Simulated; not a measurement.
# SiO2 (P3_121): Ge_Si, q = 0, part 2 of 2

How does the lattice of SiO2 (P3_121) respond to Ge_Si at charge 0, and which states lie at the filling edge? The model is a cell of 72 host atoms with 1 Si taken out and 1 Ge put in.

Plane-wave PAW DFT, r2SCAN; relaxation and single points of a defect supercell.

So far: Set-up; Relaxation, r2SCAN.

## Step 3: Single point

Level of this step: plane-wave PAW DFT, r2SCAN; single point of a neutral defect supercell on the structure relaxed with r2SCAN; PAW set soft_1.

Defect states can disperse in a cell of this size, so the energy is taken again at a 2×2×2 shifted mesh, on the relaxed structure. This run also reports how far each state near the gap is spread.

The sampling is now a 2×2×2 shifted mesh.

Contents of q0.point/input.yaml:

```yaml
crystal:
  checkpoint: "../q0.relax.run"
  host: checkpoint
basis:
  ecutwfc: 500
  xc_grid: 2
hamiltonian:
  xc: r2scan
  pseudopotentials: { kind: paw, paw: { folder: soft_1 } }
kpoints:
  mp_grid: { grid: [2, 2, 2], shift: [0.5, 0.5, 0.5] }
scf:
  occupations: { method: fermi_dirac, width: 0.01 }
  max_iter: 100
output:
  forces: true
  eigenvalues: true
  charged_corrections:
    epsilon: [2.49, 2.49, 2.52]
    static_epsilon: [4.64, 4.64, 4.86]
    defect_position: [0.265514, 0.265514, 0.5]
  eigenstates: { localisation: true }
  populations: true
  band_densities: [{ bands: [v1, v1] }, { bands: [c1, c1] }]
  write_density: true
  write_potential: true
  volumetric_format: npy
checkpoint:
  read: "../q0.relax.run"
  write: "../q0.point.run"
  compress: false
  write_wavefunctions: false
  write_every: 100000
```

Command:

```sh
$ dft run input.yaml --threads 8 --pin off --max-ram 22609MiB --backend cpu --events-out ev --progress --plain --runs-dir out
```

Numbers of over 12 decimals in the logs are rounded to 6 here.

The log of the run:

```text
[...]
crystal.checkpoint: the structure is that of <dir>, a `relax` run, at its step 5: its result, under r2scan at a charge of 0 e; 72 atoms read, 0 with a starting moment; crystal.structure_sha256 for this input is
[...]
Crystal: 72 atoms, lattice volume = 908.797 Å³
Basis set: ecut = 500 eV, 23025 PW (Γ), exchange–correlation on 144×144×160 points (8 copies of the dense FFT grid, shifted against one another)
Bands: 269, of which v1, the nominal top of the filled ones, is band 197 counted from 1 (196 counted from 0)
Symmetry: 1 space group operations
[...]
k-points: 4 of 8 (time reversal used)
[...]
Stability of the state it starts from, as read at its close in the unpolarized treatment: not read negative (Ritz values of 1 − χ₀K, real part plus size of imaginary part, from 0.95 to 1.4, by its mixing steps under no symmetry)
[...]
SCF iter   4: F=-46382.346498 eV  HF=-46382.346498 eV  |F-HF|=9.11e-9  |Δ(HF+E_count)|=   7.01e-8  Δρ=1.80e-6  dr2=2.78e-8  dr2_τ=1.20e-9  ethr=2.54e-11  ⟨swp⟩=13.5  Hψ=8710  notcnv=0
SCF 1 converged in 4 iterations: F = -46382.346498 eV  dr2 = 2.78e-8
[...]
SCF converged after 4 iterations
Free energy (F): -46382.346498 eV
[...]
Internal energy: -46382.346498 eV  (E = F + TS)
E sigma→0 (E₀):  -46382.346498 eV
Fermi energy:    5.419666 eV
[...]
--- Forces (eV/Å), atoms counted from 1 ---
  atom   1  Si    -0.00206731    -0.00517893     0.01098765
  atom   2  Si    -0.00274223     0.00182243     0.00096659
  [... 1 atom left out ...]
  atom   4  O      0.00192134    -0.00266731     0.00760593
  [... 4 atoms left out ...]
  atom   9  O      0.00389068    -0.00515960    -0.00418765
  atom  10  Ge     0.00080000     0.00266076    -0.00363657
  [... 1 atom left out ...]
  atom  12  Si     0.00903028     0.00345355    -0.00728491
  [... 1 atom left out ...]
  atom  14  O     -0.00464203     0.00155309     0.00316222
  [... 1 atom left out ...]
  atom  16  O     -0.00656341     0.00355287    -0.00316380
  [... 13 atoms left out ...]
  atom  30  Si     0.00835991    -0.01008346     0.00255903
  [... 7 atoms left out ...]
  atom  38  Si    -0.00984529    -0.00524497    -0.00570290
  [... 6 atoms left out ...]
  atom  45  O     -0.00000172    -0.00102345     0.00169089
  [... 27 atoms left out ...]
  max |Σ_I F_I| component: 7.63e-4 eV/Å
--- Band table (eV) ---
[...]
[... further k-points left out ...]
--- Löwdin populations: 72 sites ---
  site symbol       q [e]
     0     Si      2.1983
     1     Si      2.2079
  [... 1 atom left out ...]
     3      O      6.7570
  [... 4 atoms left out ...]
     8      O      6.7563
     9     Ge     12.3492
  [... 1 atom left out ...]
    11     Si      2.2079
  [... 1 atom left out ...]
    13      O      6.7564
  [... 1 atom left out ...]
    15      O      6.7571
  [... 13 atoms left out ...]
    29     Si      2.2078
  [... 7 atoms left out ...]
    37     Si      2.2078
  [... 6 atoms left out ...]
    44      O      6.7919
  [... 27 atoms left out ...]
  spilling = 0.013170 (of n_electrons = 394.000000)
--- Band densities, each state counted as filled ---
  window                                       electrons  max residual (eV)  cut levels
  bands: [v1, v1]                               2.000000             3.3e-9           0
  bands: [c1, c1]                               2.000000             9.8e-5           0
```

Wall time 62 s (8 threads of Arm Neoverse V2, shared host); peak memory 5.6 GiB.

Under r2SCAN at a 2×2×2 shifted mesh the largest force component on this structure is 0.01 eV/Å.

States next to the filling edge at the first k-point, on the run's own zero (eigenstates.tsv). The participation number counts the atoms that a state is spread over, of 72; bands count from 0.

```csv
spin,band,energy (eV),occupation,participation,largest share on,share
both,191,1.943,2.00,40.1,O34,0.04
both,192,1.967,2.00,38.8,O61,0.05
both,193,2.001,2.00,34.2,O5,0.06
both,194,2.015,2.00,34.6,O68,0.06
both,195,2.041,2.00,41.9,O34,0.04
both,196,2.053,2.00,40.5,O63,0.04
both,197,9.005,0.00,12.2,Ge10,0.21
both,198,9.793,0.00,54.0,Ge10,0.05
both,199,10.253,0.00,56.5,O40,0.03
both,200,10.376,0.00,50.9,O13,0.04
both,201,10.705,0.00,52.5,O67,0.04
```

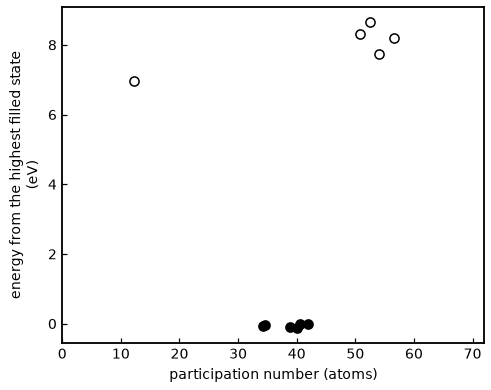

States next to the filling edge at the first k-point: energy against spread. Filled marks are occupied, open marks empty.

Under r2SCAN at the first k-point of a 2×2×2 shifted mesh, the highest filled state is spread over 40 of 72 atoms, and the lowest empty one, 6.95 eV above it, is spread over 12 of 72 atoms.

Löwdin populations of the atoms near the centre, and their excess over far atoms of the same element, which can also hold differences between inequivalent host sites (the log counts sites from 0):

```
atom  distance from the centre (Å)  electrons  excess
Ge10                          0.05     12.349       -
 O16                          1.71      6.757  -0.034
  O4                          1.71      6.757  -0.034
 O14                          1.75      6.756  -0.035
  O9                          1.76      6.756  -0.035
 Si2                          3.08      2.208   0.009
Si12                          3.08      2.208   0.009
Si30                          3.12      2.208   0.009
```

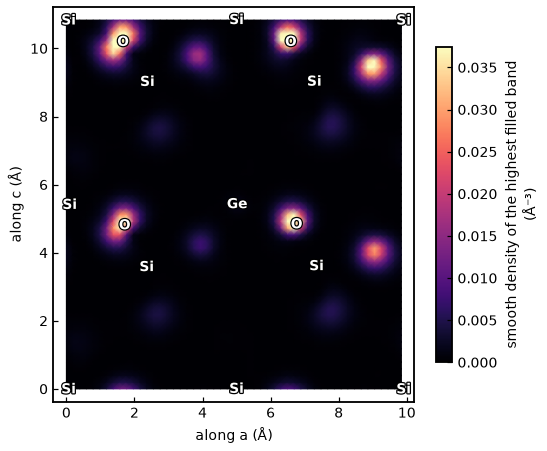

Smooth density of the highest filled band in the ac plane at fractional y = 0.266, through the centre, with atoms of Si and O and Ge within 0.45 Å of it.

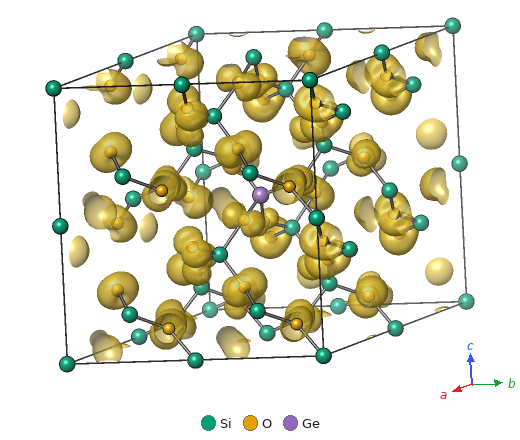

Surface of smooth density of the highest filled band = 0.0061 Å⁻³, which holds about 70 % of the integral of its size. Bonds to atoms that aren't drawn are left out.

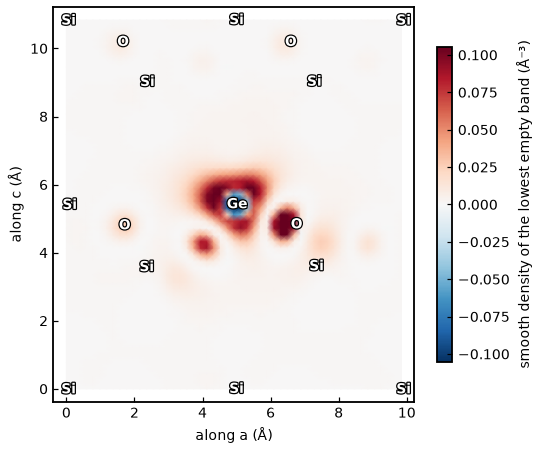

Smooth density of the lowest empty band in the ac plane at fractional y = 0.266, through the centre, with atoms of Si and O and Ge within 0.45 Å of it.

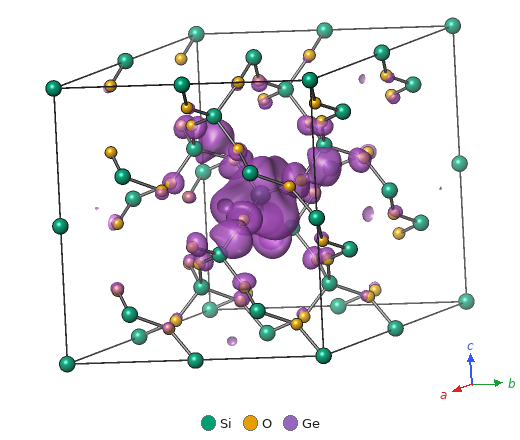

Surfaces of smooth density of the lowest empty band = ±0.0093 Å⁻³, which hold about 50 % of the integral of its size. The two colours are the two signs. Bonds to atoms that aren't drawn are left out.

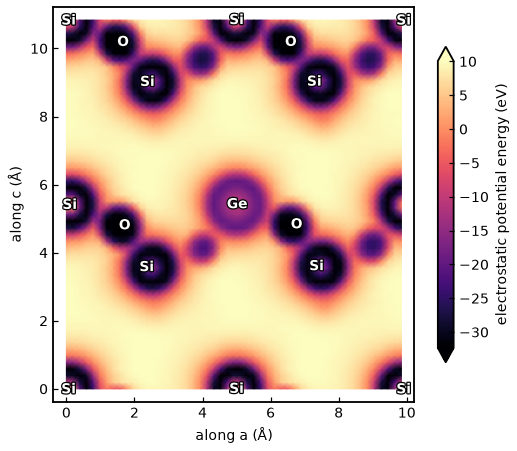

Electrostatic potential energy in the ac plane at fractional y = 0.266, through the centre, with atoms of Si and O and Ge within 0.45 Å of it. With pseudopotentials it is smooth inside the atoms' cores, unlike the true potential.

From the caveats of place-levels on the r2SCAN run of this state at a 2×2×2 shifted mesh, each cut to its opening words:

- charge 0: its displacements don't fall off away from the defect: farther atoms stand 0.026 Å off the host's places

## Step 4: Results

* charge: 0
* total moment: none, the run has no spin polarisation
* energy gained in the first finished relaxation of this state as set up: 4.21 eV, from the randomly displaced start
* largest displacement from the ideal sites: 0.17 Å
* neighbours of Ge10: O 1.73, O 1.73, O 1.73, O 1.73, Si 3.10, Si 3.10, Si 3.11, Si 3.11 Å
* move of Ge10 off its site: 0.04 Å
* highest filled state at the first k-point: spread over 40 of 72 atoms
* lowest empty state at the first k-point: 6.95 eV above it, spread over 12 of 72 atoms

What this shows: At charge 0 the cell relaxes by 4.21 eV from its start (a figure that depends in part on that start) in its first finished relaxation; after the last one (r2SCAN) atoms stand up to 0.17 Å from the ideal sites; at the first k-point the highest filled state is spread over 40 of 72 atoms and the lowest empty one lies 6.95 eV above it. place-levels (r2SCAN) holds charge 0 at 0 μB, and puts (+1/0) at 0.00 eV (with band filling) and (0/−1) at 6.24 eV above the valence top, with a gap of 6.60 eV. The energy fell by 4.209 eV from the randomly displaced start; against the sites as typed, O9 ends farthest off, by 0.17 Å, once the mean shift is taken out. What this leaves open: r2SCAN makes the gap too small and tends to spread out bound carriers.

[Logs are printed without paths, hosts, clocks, repeated set-up lines and the standing remarks that a program may print on its own settings, such as how far it seeks lower states.]

[Hosts, paths, dates, database ids (printed as entryN), source tags and the programs' standing remarks are cut or masked in the printed files.]

[A defect's name tells the site on which it was built; relaxed atoms can leave that site.]

[For some hosts the program warned that the k-mesh of the response run may be too coarse for force constants and the static dielectric constant; such warnings are not shown here.]
